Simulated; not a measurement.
# Te2Mo (P6_3/mmc): vibrational entropy S against temperature, fitted and tested on a withheld row

System: Te2Mo (P6_3/mmc), 4 Te and 2 Mo in the cell. Cell as run: a = 3.557, b = 3.557, c = 15.336 Å, angles 90.0, 90.0, 120.0°, 6 atoms. From the study “Lattice dynamics of Te2Mo (P6_3/mmc)”.

Method: DFT PBE, scalar-relativistic, plane waves, PAW; PAW set soft_1. Settings shared by all rows: cutoff 420 eV, 9×9×2 k-mesh, 3×3×1 q-mesh, fixed occupations, PAW set soft 1. The program's warnings: phonon interpolation lacks quadrupole term. Without the field, the optical modes at Γ span 11 to 283 cm⁻¹. An optical mode within 15 cm⁻¹ of zero is at the mercy of small errors in the force constants, and even its sign is uncertain. Spin-orbit coupling is left out, which can matter for the heavy elements here. These are harmonic frequencies at zero temperature: anharmonic shifts, linewidths and thermal expansion are left out.

Harmonic thermodynamic functions per atom, from the density of states. Interpolated from a 3×3×1 q mesh.

Computed values, one withheld:

```csv
temperature (K),vibrational entropy S (J/mol-atom/K)
0,0.00
50,4.75
100,13.54
200,27.32
300,36.66
400,43.56
500,48.99
600,53.47
700,57.27
800,60.57
900,63.49
1000,?
```

Choose a law, fit it, and give the withheld vibrational entropy S (temperature = 1000 K).

**Law.** At high temperature the harmonic entropy is S = 3R [ln(T/θ₀) + 1] + b/T², with kθ₀ the geometric mean of ħω, so S − 3R ln T is a straight line in 1/T² (3R = 24.943 J/(mol K), T in K). Only rows from 300 K up are used. In symbols, S − 3R ln T = c0 + c1 (10⁴/T²), with vibrational entropy S in J/mol-atom/K.

**Fit.** Least squares on 7 rows: the means are 0.0413953 for 10⁴/T² and -106.015 for S − 3R ln T; the sums about the means are Sxx = 0.00744136 and Sxy = 0.0432499. So c1 = Sxy/Sxx = 5.8121 and c0 = -106.015 − c1 × 0.0413953 = -106.255.

```csv
temperature (K),10⁴/T²,S − 3R ln T,computed,fit,computed − fit
300,0.11111,-105.6117,36.66,36.663,-0.003
400,0.0625,-105.8875,43.56,43.556,0.004
500,0.04,-106.0235,48.99,48.991,-0.001
600,0.027778,-106.0912,53.47,53.468,0.002
700,0.020408,-106.1362,57.27,57.270,0.000
800,0.015625,-106.1669,60.57,60.573,-0.003
900,0.012346,-106.1849,63.49,63.492,-0.002
```

The intercept is 3R (1 − ln θ₀), so θ₀ = exp(1 − c0/3R) = 192 K, or 134 cm⁻¹.

**Prediction.** At temperature = 1000 K, 10⁴/T² = 0.01, the fit gives S − 3R ln T = -106.1969, so the law predicts 66.106 J/mol-atom/K. The computed value is 66.10 J/mol-atom/K, within one unit of its last digit of the prediction. The row lies beyond the fitted rows, so this is an extrapolation.

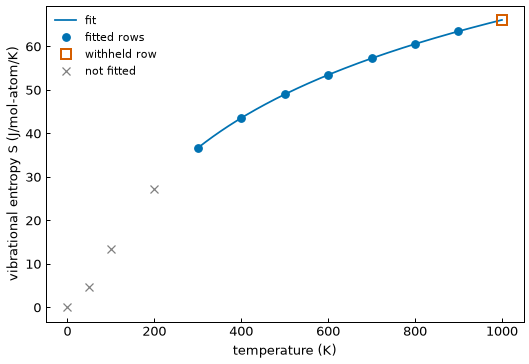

The rows, the fitted law and the withheld row.

Run time: 8.2 min on 4 threads of Intel Xeon at 2.50GHz (Skylake/Cascade Lake), shared host (DFPT phonons, PBE, Te2Mo, 6 atoms, k-mesh 9×9×2, cutoff 420 eV, q-mesh 3×3×1).

[Logs are printed without paths, hosts, clocks, repeated set-up lines and the standing remarks that a program may print on its own settings, such as how far it seeks lower states.]

[Hosts, paths, dates, database ids (printed as entryN), source tags and the programs' standing remarks are cut or masked in the printed files.]
